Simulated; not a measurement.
# Neighbours in Zr, shell by shell

Zr in the cubic space group Im3̄m, a = 3.521 Å. The picture shows the structure after relaxing cell and atoms with PBEsol.

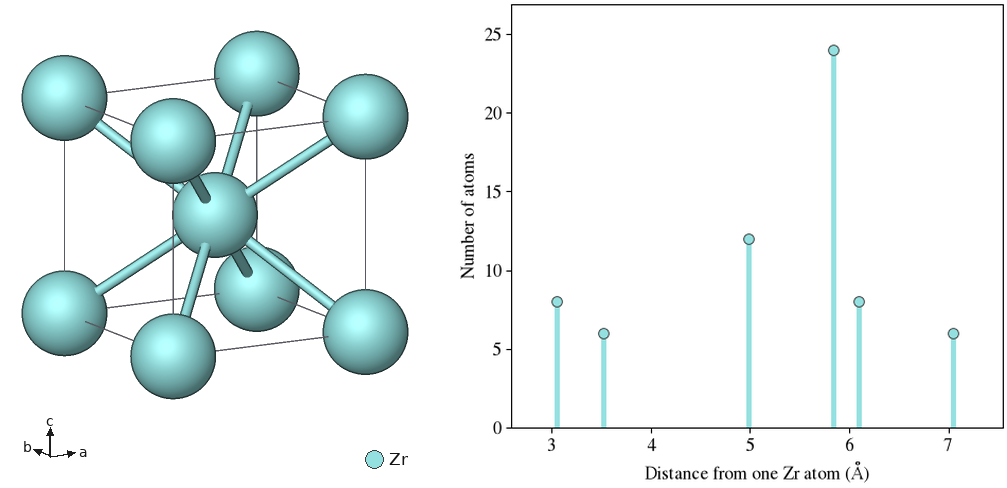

Counting outward from one Zr, the atoms come in shells: 8 Zr at 3.05 Å, 6 Zr at 3.52 Å, 12 Zr at 4.98 Å and 24 Zr at 5.84 Å. Eight nearest neighbours with six more only 15 % farther out mark a body-centred cubic lattice. A pair distribution function has its peaks at these distances, each broadened by the atoms' motion.

```
distance (Å)  element  atoms
       3.050       Zr      8
       3.521       Zr      6
       4.980       Zr     12
       5.840       Zr     24
       6.099       Zr      8
       7.043       Zr      6
```

Zr normally takes another structure (P6₃/mmc).

Measured cost: 5.3 s on 4 threads of Arm Neoverse N1, shared host (cell relaxation, PBEsol, Zr, 1 atom, k-mesh 16×16×16, cutoff 420 eV).
